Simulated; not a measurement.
# Spin-resolved density of states of 1T-VSe₂ monolayer

1T-VSe₂ monolayer, with a = 3.355 Å in the plane. A PBEsol calculation by the program (a plane-wave cutoff of 420 eV and 18 × 18 × 1 k-points). Moments: V 0.5 μB, on a single atom of the cell; whether another order lies lower isn't shown here. The curves are smoothed (Gaussian, σ = 0.1 eV).

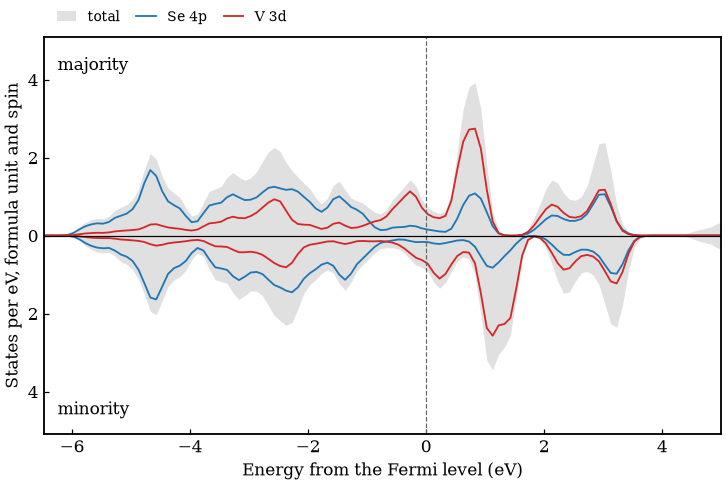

Filled majority states outnumber filled minority ones by 0.53 per formula unit: that is the net spin moment in μB. At the Fermi level the two spins have 0.69 (majority) and 0.79 (minority) states per eV and formula unit. Averaged over filled and empty states, the V 3d states of the two spins are centred at −0.39 and 0.08 eV, an exchange splitting of 0.47 eV. A measurement may find a gap here, which a calculation loses easily through its functional, its magnetic order or a cell that keeps atoms alike.

The real material distorts into a charge-density wave below some temperature, which this small cell can't hold.

Run time: 14 s on 4 threads of Arm Neoverse V1, shared host (SCF, bands and DOS, PBEsol, spin-polarised, VSe2, 3 atoms, k-mesh 18×18×1, cutoff 420 eV).
